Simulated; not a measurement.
**Geometry relaxation, with input and output: Al9O (part 1 of 2)**

System: Al9O (slab, 10 atoms in the cell).
Method: DFT PBE, scalar-relativistic, plane waves, PAW, PAW set soft_1, no spin polarisation.

The structure derives from a Materials Project entry. The input holds or restrains some coordinates. Forces given for the steps count only the free coordinates.

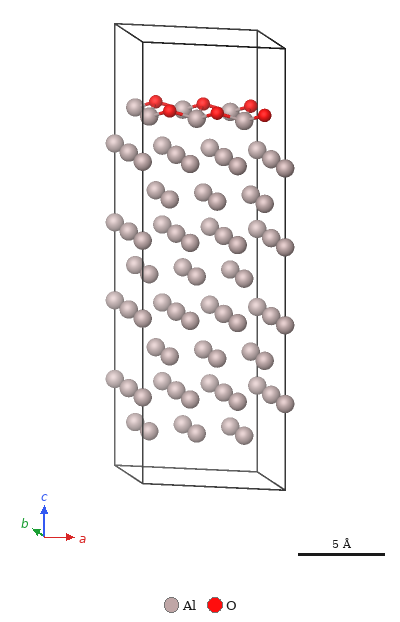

Figure 1. The input geometry (ball-and-stick view of the 3 × 2 repeat of the cell, with the vacuum cut short, seen slightly off an axis). An atom can appear more than once, as a periodic image.

### The input
```yaml
crystal:
  lattice:
    - [2.8535431553, 0.0, 0.0]
    - [-1.4267715777, 2.4712408633, 0.0]
    - [0.0, 0.0, 34.2605581409]
  atoms:
    - { symbol: Al, position: [0.3333333333, 0.6666666667, 0.1167523303] }
    - { symbol: Al, position: [0.0, 0.0, 0.1852090272] }
    - { symbol: Al, position: [0.6666666667, 0.3333333333, 0.2536657241] }
    - { symbol: Al, position: [0.0, 0.0, 0.322122421] }
    - { symbol: Al, position: [0.3333333333, 0.6666666667, 0.389985841] }
    - { symbol: Al, position: [0.0, 0.0, 0.4578168561] }
    - { symbol: Al, position: [0.6666666667, 0.3333333333, 0.5268325031] }
    - { symbol: Al, position: [0.0, 0.0, 0.5950901736] }
    - { symbol: Al, position: [0.3333333333, 0.6666666667, 0.6643370504] }
    - { symbol: O, position: [0.6666666667, 1.3333333333, 0.6807996876] }
basis:
  ecutwfc: 420
kpoints:
  mp_grid: { grid: [9, 9, 1] }
hamiltonian:
  xc: pbe
  pseudopotentials: { kind: paw, paw: { folder: soft_1 } }
scf:
  occupations: { method: gaussian, width: 0.1 }
output:
  forces: true
  eigenvalues: true
relax:
  adjacent_minimum: "off"
  f_tol: 0.025
  max_steps: 16
  constraints: [{ sites: [0, 1, 2, 3, 4, 5, 6, 7, 8] }, { sites: [9], fix: xy }]
efield:
  axis: 3
  dipole_correction: true
  ramp_width: 0.04
```

Run as:
```bash
dft run input.yaml --threads 1 --pin off --max-ram 3072MiB --backend cpu --events-out ev --progress --plain --runs-dir out
```

### Output
```
Engine: dft, aarch64-unknown-linux-gnu
Pseudopotentials: kind: paw
Pseudopotential: Al, paw, valence charge 3, recommended cutoff 420 eV (normal), [file]
Pseudopotential: O, paw, valence charge 6, recommended cutoff 420 eV (normal), [file]
Functional definition: PBE
  parameter kappa = 0.804
  parameter beta = 0.06672455060314922
  exchange = pbe_x(kappa = kappa, mu = beta*pi^2/3)
  correlation = pbe_c(beta = beta)
Crystal: 10 atoms, lattice volume = 241.598 Å³
Basis set: ecut = 420 eV, 4735 PW (Γ), exchange–correlation on 40×40×480 points (8 copies of the dense FFT grid, shifted against one another)
Bands: 27, of which v1, the nominal top of the filled ones, is band 17 counted from 1 (16 counted from 0)
Symmetry: 6 space group operations
Space group: P3m1 (ITA 156), of the structure as read, at distance tolerance 6.2e-5 Å
k-points: 12 of 81 (time reversal used)
Non-local potential: Al, projectors of the file, l = 0: 2, l = 1: 2, l = 2: 1
Non-local potential: O, projectors of the file, l = 0: 2, l = 1: 2, l = 2: 1
PAW form: soft (Blöchl's): semilocal exchange-correlation on the pseudo side does not see the compensation charge
PAW one-centre angular grid: Al, 110 points (default); XC on 64 Gauss nodes
PAW one-centre angular grid: O, 110 points (default); XC on 64 Gauss nodes
Initial density: superposition of atomic densities (neutral atoms: chi_scale 0, normalization atom)
Initial wavefunctions: pseudopotential atomic-orbital guess
Functional: x = pbe(κ = 0.804, μ = 0.2195149727645171), c = pbe(β = 0.06672455060314922)
SCF iter   1: F=—  HF=-5408.610595 eV  |F-HF|=—  |Δ(HF+E_count)|=         —  Δρ=5.60e-2  dr2=1.55e1  ethr=3.10e-3  p=-0.000 e·Å  D=-4.46e-7 V/Å  ΔV_dip=0.00 eV  dr2_dipole=7.43e0  V_vac-E_F(+/−)=6.88/6.88 eV  ⟨swp⟩=10.2  Hψ=2308  notcnv=0  defer=1
efield: sawtooth ramp at fractional position 0.8788 (placed from the atoms, in the widest stretch of the axis that holds none; the zero of the levels goes with the place), width 0.0400; the density the first Hamiltonian is built on has a dipole p = -0.000 e·Å; the dipole correction subtracts the counter field D = -4.46e-7 V/Å, which shifts the + side's vacuum level by +0.00 eV against the − side's; the planar-averaged density in the ramp window peaks in size at 7.8e-7 e/Å³
preconditioner: auto → LDOS  [metal: Δε(μ)=0.046 eV  Ē_g=8.369 eV  σ=0.100 eV  W_gap=0.25  n_scr=20 (ndim 8)  ℏωp=13.3 eV  f_vac=0.308  D(μ)=4.65/eV (n_scr^D=20)  β→1.0]
SCF iter   2: F=—  HF=-5408.237455 eV  |F-HF|=—  |Δ(HF+E_count)|=   3.73e-1  Δρ=6.27e-2  dr2=1.19e1  ethr=3.10e-3  p=0.159 e·Å  D=1.19e-1 V/Å  ΔV_dip=-4.07 eV  dr2_dipole=1.39e0  V_vac-E_F(+/−)=-0.62/3.45 eV  ⟨swp⟩=7.6  Hψ=1331  notcnv=0  defer=48
SCF iter   3: F=—  HF=-5406.102409 eV  |F-HF|=—  |Δ(HF+E_count)|=    2.14e0  Δρ=6.20e-3  dr2=5.47e-1  ethr=3.10e-3  p=0.073 e·Å  D=5.45e-2 V/Å  ΔV_dip=-1.87 eV  dr2_dipole=4.97e-1  V_vac-E_F(+/−)=2.97/4.83 eV  ⟨swp⟩=5.1  Hψ=995  notcnv=0  defer=53
SCF iter   4: F=—  HF=-5406.085428 eV  |F-HF|=—  |Δ(HF+E_count)|=   1.70e-2  Δρ=1.77e-3  dr2=1.91e-2  ethr=1.66e-3  p=0.105 e·Å  D=7.84e-2 V/Å  ΔV_dip=-2.69 eV  dr2_dipole=1.68e-2  V_vac-E_F(+/−)=1.45/4.12 eV  ⟨swp⟩=2.8  Hψ=478  notcnv=0  defer=52
SCF iter   5: F=—  HF=-5406.079269 eV  |F-HF|=—  |Δ(HF+E_count)|=   6.16e-3  Δρ=6.41e-4  dr2=5.87e-3  ethr=5.78e-5  p=0.076 e·Å  D=5.72e-2 V/Å  ΔV_dip=-1.96 eV  dr2_dipole=3.10e-3  V_vac-E_F(+/−)=2.13/4.08 eV  ⟨swp⟩=3.1  Hψ=448  notcnv=0  defer=51
SCF iter   6: F=—  HF=-5406.075924 eV  |F-HF|=—  |Δ(HF+E_count)|=   3.34e-3  Δρ=4.80e-4  dr2=7.96e-4  ethr=1.78e-5  p=0.049 e·Å  D=3.66e-2 V/Å  ΔV_dip=-1.26 eV  dr2_dipole=1.09e-3  V_vac-E_F(+/−)=2.84/4.09 eV  ⟨swp⟩=3.0  Hψ=494  notcnv=0  defer=52
SCF iter   7: F=—  HF=-5406.075781 eV  |F-HF|=—  |Δ(HF+E_count)|=   1.44e-4  Δρ=9.71e-5  dr2=6.65e-5  ethr=2.41e-6  p=0.038 e·Å  D=2.84e-2 V/Å  ΔV_dip=-0.97 eV  dr2_dipole=4.71e-5  V_vac-E_F(+/−)=3.11/4.08 eV  ⟨swp⟩=2.2  Hψ=529  notcnv=0  defer=51
SCF iter   8: F=-5406.075751 eV  HF=-5406.075777 eV  |F-HF|=2.56e-5  |Δ(HF+E_count)|=   3.87e-6  Δρ=1.99e-5  dr2=1.29e-5  ethr=4.73e-8  p=0.037 e·Å  D=2.80e-2 V/Å  ΔV_dip=-0.96 eV  dr2_dipole=2.08e-5  V_vac-E_F(+/−)=3.12/4.08 eV  ⟨swp⟩=21.6  Hψ=2687  notcnv=0
SCF 1 converged in 8 iterations: F = -5406.075751 eV  dr2 = 1.29e-5
  greatest PAW one-centre occupation: 0.866 electrons in one spin orbital (limit 2), on the O atom at site 9 (counted from 0), in its partial waves of l = 0
relax step   1: F+E_penalty+E_count = -5406.07575131 eV  Δ(F+E_penalty+E_count) = +0.000e0 eV  max|allowed force component| = 2.615e0 eV/Å  Δτ_max = 0.0000 Å  (8 SCF iters, dr2 threshold 1.56e-5 eV, accepted)
Initial density: handed on by an earlier stage of this run
Initial wavefunctions: those handed on with the density
iter 1 solved again at ethr=8.55e-4 eV; its pass at ethr=3.10e-3 eV (dr2=2.82e-1 eV) is discarded
SCF iter   1: F=—  HF=-5406.286652 eV  |F-HF|=—  |Δ(HF+E_count)|=         —  Δρ=4.31e-3  dr2=3.15e-1  ethr=8.55e-4  p=0.037 e·Å  D=2.80e-2 V/Å  ΔV_dip=-0.96 eV  dr2_dipole=3.17e-1  V_vac-E_F(+/−)=3.14/4.10 eV  ⟨swp⟩=1.0  Hψ=1190  notcnv=0  defer=48
efield: sawtooth ramp at fractional position 0.8788 (handed on by an earlier solve), width 0.0400; the density the first Hamiltonian is built on has a dipole p = 0.037 e·Å; the dipole correction subtracts the counter field D = 2.80e-2 V/Å, which shifts the + side's vacuum level by -0.96 eV against the − side's; the planar-averaged density in the ramp window peaks in size at 4.8e-6 e/Å³
eigensolver tolerance schedule calibrated: the retry pair's looser diagonalisation under-reported the residual by θ = 0.10 (0.19/decade); ethr = c·dr2/N_el runs at the constant in force after the calibration composes with the one it found (an armed cap, an earlier calibration), c = 2.9e-2
preconditioner: auto → LDOS  [metal: Δε(μ)=0.036 eV  Ē_g=7.744 eV  σ=0.100 eV  W_gap=0.20  n_scr=20 (ndim 8)  ℏωp=13.3 eV  f_vac=0.322  D(μ)=5.09/eV (n_scr^D=20)  β→1.0]
SCF iter   2: F=—  HF=-5406.258161 eV  |F-HF|=—  |Δ(HF+E_count)|=   2.85e-2  Δρ=3.24e-3  dr2=4.76e-2  ethr=2.77e-4  p=-0.019 e·Å  D=-1.42e-2 V/Å  ΔV_dip=0.49 eV  dr2_dipole=2.65e-3  V_vac-E_F(+/−)=4.57/4.08 eV  ⟨swp⟩=3.1  Hψ=673  notcnv=0  defer=49
SCF iter   3: F=—  HF=-5406.244777 eV  |F-HF|=—  |Δ(HF+E_count)|=   1.34e-2  Δρ=1.27e-3  dr2=5.20e-3  ethr=4.19e-5  p=0.007 e·Å  D=5.11e-3 V/Å  ΔV_dip=-0.18 eV  dr2_dipole=1.54e-3  V_vac-E_F(+/−)=3.91/4.08 eV  ⟨swp⟩=3.2  Hψ=691  notcnv=0  defer=50
SCF iter   4: F=—  HF=-5406.243210 eV  |F-HF|=—  |Δ(HF+E_count)|=   1.57e-3  Δρ=3.81e-4  dr2=6.07e-4  ethr=4.58e-6  p=0.001 e·Å  D=1.12e-3 V/Å  ΔV_dip=-0.04 eV  dr2_dipole=8.44e-5  V_vac-E_F(+/−)=4.04/4.08 eV  ⟨swp⟩=2.3  Hψ=506  notcnv=0  defer=50
SCF iter   5: F=—  HF=-5406.243035 eV  |F-HF|=—  |Δ(HF+E_count)|=   1.75e-4  Δρ=9.17e-5  dr2=6.18e-5  ethr=5.35e-7  p=-0.000 e·Å  D=-9.45e-5 V/Å  ΔV_dip=0.00 eV  dr2_dipole=7.00e-6  V_vac-E_F(+/−)=4.09/4.08 eV  ⟨swp⟩=2.6  Hψ=487  notcnv=0  defer=50
SCF iter   6: F=-5406.243028 eV  HF=-5406.243029 eV  |F-HF|=1.86e-6  |Δ(HF+E_count)|=   5.78e-6  Δρ=2.01e-5  dr2=2.71e-6  ethr=5.44e-8  p=-0.001 e·Å  D=-4.55e-4 V/Å  ΔV_dip=0.02 eV  dr2_dipole=7.30e-10  V_vac-E_F(+/−)=4.10/4.08 eV  ⟨swp⟩=15.9  Hψ=2071  notcnv=0
SCF 2 converged in 6 iterations: F = -5406.243028 eV  dr2 = 2.71e-6
  greatest PAW one-centre occupation: 0.865 electrons in one spin orbital (limit 2), on the O atom at site 9 (counted from 0), in its partial waves of l = 0
relax step   2: F+E_penalty+E_count = -5406.24302757 eV  Δ(F+E_penalty+E_count) = -1.673e-1 eV  max|allowed force component| = 1.257e0 eV/Å  Δτ_max = 0.0861 Å  (6 SCF iters, dr2 threshold 1.00e-4 eV, accepted)
iter 1 solved again at ethr=6.85e-4 eV; its pass at ethr=3.10e-3 eV (dr2=2.26e-1 eV) is discarded
SCF iter   1: F=—  HF=-5406.329394 eV  |F-HF|=—  |Δ(HF+E_count)|=         —  Δρ=4.08e-3  dr2=2.51e-1  ethr=6.85e-4  p=-0.001 e·Å  D=-4.55e-4 V/Å  ΔV_dip=0.02 eV  dr2_dipole=2.51e-1  V_vac-E_F(+/−)=4.12/4.10 eV  ⟨swp⟩=1.1  Hψ=1186  notcnv=0  defer=51
efield: sawtooth ramp at fractional position 0.8788 (handed on by an earlier solve), width 0.0400; the density the first Hamiltonian is built on has a dipole p = -0.001 e·Å; the dipole correction subtracts the counter field D = -4.55e-4 V/Å, which shifts the + side's vacuum level by +0.02 eV against the − side's; the planar-averaged density in the ramp window peaks in size at 1.1e-6 e/Å³
eigensolver tolerance schedule calibrated: the retry pair's looser diagonalisation under-reported the residual by θ = 0.10 (0.15/decade); ethr = c·dr2/N_el runs at the constant in force after the calibration composes with the one it found (an armed cap, an earlier calibration), c = 4.4e-2
preconditioner: auto → LDOS  [metal: Δε(μ)=0.034 eV  Ē_g=7.660 eV  σ=0.100 eV  W_gap=0.19  n_scr=20 (ndim 8)  ℏωp=13.3 eV  f_vac=0.321  D(μ)=5.12/eV (n_scr^D=20)  β→1.0]
SCF iter   2: F=—  HF=-5406.305314 eV  |F-HF|=—  |Δ(HF+E_count)|=   2.41e-2  Δρ=3.23e-3  dr2=4.25e-2  ethr=3.32e-4  p=-0.055 e·Å  D=-4.15e-2 V/Å  ΔV_dip=1.42 eV  dr2_dipole=1.62e-3  V_vac-E_F(+/−)=5.50/4.08 eV  ⟨swp⟩=3.0  Hψ=616  notcnv=0  defer=51
SCF iter   3: F=—  HF=-5406.292474 eV  |F-HF|=—  |Δ(HF+E_count)|=   1.28e-2  Δρ=1.06e-3  dr2=3.70e-3  ethr=5.63e-5  p=-0.031 e·Å  D=-2.33e-2 V/Å  ΔV_dip=0.80 eV  dr2_dipole=1.31e-3  V_vac-E_F(+/−)=4.88/4.08 eV  ⟨swp⟩=3.0  Hψ=697  notcnv=0  defer=51
SCF iter   4: F=—  HF=-5406.291410 eV  |F-HF|=—  |Δ(HF+E_count)|=   1.06e-3  Δρ=2.94e-4  dr2=4.07e-4  ethr=4.90e-6  p=-0.036 e·Å  D=-2.66e-2 V/Å  ΔV_dip=0.91 eV  dr2_dipole=5.11e-5  V_vac-E_F(+/−)=5.00/4.08 eV  ⟨swp⟩=2.1  Hψ=477  notcnv=0  defer=52
SCF iter   5: F=—  HF=-5406.291303 eV  |F-HF|=—  |Δ(HF+E_count)|=   1.07e-4  Δρ=7.67e-5  dr2=4.75e-5  ethr=5.38e-7  p=-0.037 e·Å  D=-2.76e-2 V/Å  ΔV_dip=0.95 eV  dr2_dipole=2.63e-6  V_vac-E_F(+/−)=5.03/4.08 eV  ⟨swp⟩=2.8  Hψ=495  notcnv=0  defer=52
SCF iter   6: F=-5406.291298 eV  HF=-5406.291300 eV  |F-HF|=1.50e-6  |Δ(HF+E_count)|=   3.34e-6  Δρ=1.73e-5  dr2=2.09e-6  ethr=6.30e-8  p=-0.037 e·Å  D=-2.79e-2 V/Å  ΔV_dip=0.96 eV  dr2_dipole=5.28e-8  V_vac-E_F(+/−)=5.04/4.08 eV  ⟨swp⟩=16.2  Hψ=2135  notcnv=0
SCF 3 converged in 6 iterations: F = -5406.291298 eV  dr2 = 2.09e-6
relax step   3: F+E_penalty+E_count = -5406.29129823 eV  Δ(F+E_penalty+E_count) = -4.827e-2 eV  max|allowed force component| = 9.014e-2 eV/Å  Δτ_max = 0.0832 Å  (6 SCF iters, dr2 threshold 9.87e-5 eV, accepted)
SCF iter   1: F=—  HF=-5406.291659 eV  |F-HF|=—  |Δ(HF+E_count)|=         —  Δρ=2.78e-4  dr2=9.64e-4  ethr=3.72e-5  p=-0.037 e·Å  D=-2.79e-2 V/Å  ΔV_dip=0.96 eV  dr2_dipole=9.79e-4  V_vac-E_F(+/−)=5.04/4.08 eV  ⟨swp⟩=1.5  Hψ=590  notcnv=0  defer=1
efield: sawtooth ramp at fractional position 0.8788 (handed on by an earlier solve), width 0.0400; the density the first Hamiltonian is built on has a dipole p = -0.037 e·Å; the dipole correction subtracts the counter field D = -2.79e-2 V/Å, which shifts the + side's vacuum level by +0.96 eV against the − side's; the planar-averaged density in the ramp window peaks in size at 1.6e-6 e/Å³
preconditioner: auto → LDOS  [metal: Δε(μ)=0.028 eV  Ē_g=7.625 eV  σ=0.100 eV  W_gap=0.16  n_scr=20 (ndim 8)  ℏωp=13.3 eV  f_vac=0.321  D(μ)=5.36/eV (n_scr^D=20)  β→1.0]
SCF iter   2: F=—  HF=-5406.291558 eV  |F-HF|=—  |Δ(HF+E_count)|=   1.01e-4  Δρ=2.54e-4  dr2=2.22e-4  ethr=2.92e-6  p=-0.034 e·Å  D=-2.53e-2 V/Å  ΔV_dip=0.87 eV  dr2_dipole=2.33e-5  V_vac-E_F(+/−)=4.95/4.08 eV  ⟨swp⟩=2.4  Hψ=598  notcnv=0  defer=1
SCF iter   3: F=—  HF=-5406.291509 eV  |F-HF|=—  |Δ(HF+E_count)|=   4.85e-5  Δρ=9.69e-5  dr2=2.63e-5  ethr=6.73e-7  p=-0.035 e·Å  D=-2.65e-2 V/Å  ΔV_dip=0.91 eV  dr2_dipole=8.67e-6  V_vac-E_F(+/−)=4.99/4.08 eV  ⟨swp⟩=2.2  Hψ=469  notcnv=0  defer=1
SCF iter   4: F=—  HF=-5406.291564 eV  |F-HF|=—  |Δ(HF+E_count)|=   5.46e-5  Δρ=1.61e-5  dr2=1.48e-6  ethr=7.98e-8  p=-0.035 e·Å  D=-2.62e-2 V/Å  ΔV_dip=0.90 eV  dr2_dipole=2.71e-8  V_vac-E_F(+/−)=4.98/4.08 eV  ⟨swp⟩=2.2  Hψ=476  notcnv=0  defer=1
SCF iter   5: F=—  HF=-5406.291564 eV  |F-HF|=—  |Δ(HF+E_count)|=   2.66e-7  Δρ=4.48e-6  dr2=2.64e-7  ethr=4.48e-9  p=-0.035 e·Å  D=-2.61e-2 V/Å  ΔV_dip=0.89 eV  dr2_dipole=5.33e-9  V_vac-E_F(+/−)=4.98/4.08 eV  ⟨swp⟩=2.2  Hψ=422  notcnv=0  defer=1
SCF iter   6: F=-5406.291564 eV  HF=-5406.291564 eV  |F-HF|=3.33e-10  |Δ(HF+E_count)|=   7.16e-8  Δρ=1.04e-6  dr2=5.87e-9  ethr=3.03e-10  p=-0.035 e·Å  D=-2.61e-2 V/Å  ΔV_dip=0.89 eV  dr2_dipole=9.76e-10  V_vac-E_F(+/−)=4.98/4.08 eV  ⟨swp⟩=11.6  Hψ=1761  notcnv=0
SCF 4 converged in 6 iterations: F = -5406.291564 eV  dr2 = 5.87e-9
relax step   4: F+E_penalty+E_count = -5406.29156372 eV  Δ(F+E_penalty+E_count) = -2.655e-4 eV  max|allowed force component| = 1.458e-3 eV/Å  Δτ_max = 0.0058 Å  (6 SCF iters, accepted)
```

A run of the PBE relaxation behind this (10 atoms in its input) took 40 s of wall time on one thread of Arm Neoverse V2, with a peak memory of 0.4 GiB. The host was shared with other jobs. The program was a development build.
